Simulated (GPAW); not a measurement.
The O K edge of atom 5 in Ca3GeO (Pm-3m), with 6 Ca at 2.36 Å (octahedral, site symmetry m-3m), was computed in 2 ways: excited-electron core hole (neutral cell) and no core hole. Program and functional: GPAW, LDA, Gaussian full width 0.9 eV up to 4 eV, rising linearly to 3.5 eV at 25 eV; cells of 5 and 10 atoms (the run without a hole in the smaller).

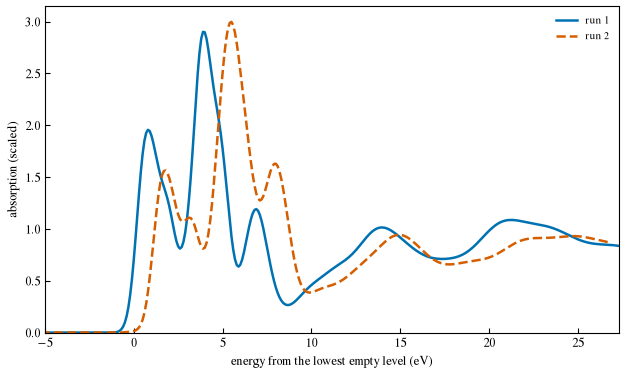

Each run is counted from its own lowest empty level or Fermi level and scaled to a mean of 1 over its first 20 eV.

**Question.** Which run is which?

Run 1: excited-electron core hole (neutral cell) (area from −2 to 6 eV 9.8, main maxima 0.8 eV (1.96), 3.9 eV (2.90), 6.9 eV (1.19) and 21.2 eV (1.09)). Run 2: no core hole (area from −2 to 6 eV 8.0, main maxima 1.8 eV (1.56), 5.5 eV (3.00), 8.0 eV (1.63) and 14.9 eV (0.94)). With each curve scaled to its own mean, the area from −2 to 6 eV with the hole is 9.8 against 8.0, and the centre of weight from −1 to 20 eV moves by -0.4 eV: the hole pulls the absorber's empty states down.

Run times and hardware (GPAW, LDA, Ca3GeO, cutoff 500 eV), all on 4 MPI ranks of Intel Xeon Platinum 8488C (Sapphire Rapids), shared host:

| run | atoms | k-mesh | spectrum's k-mesh | empty bands | core hole | wall time |
| --- | --- | --- | --- | --- | --- | --- |
| SCF | 5 | 5×5×5 | – | – | – | 5.7 s |
| core-level spectrum | 5 | 7×7×7 | 7×7×7 | 66 | – | 14 s |
| core-level spectrum | 10 | 5×5×5 | 7×7×7 | 128 | XCH | 80 s |

[Hosts, paths, dates, database ids (printed as entryN), source tags and the programs' standing remarks are cut or masked in the printed files.]

[Lists of maxima count a maximum above −3 eV only where it reaches 4 % of the highest in the window and stands out from its surroundings by 2 % of it (1.5 % where it reaches 55 %); shoulders and weaker maxima are passed over, and of the rest the first, up to two pre-edge ones and the few strongest are named.]
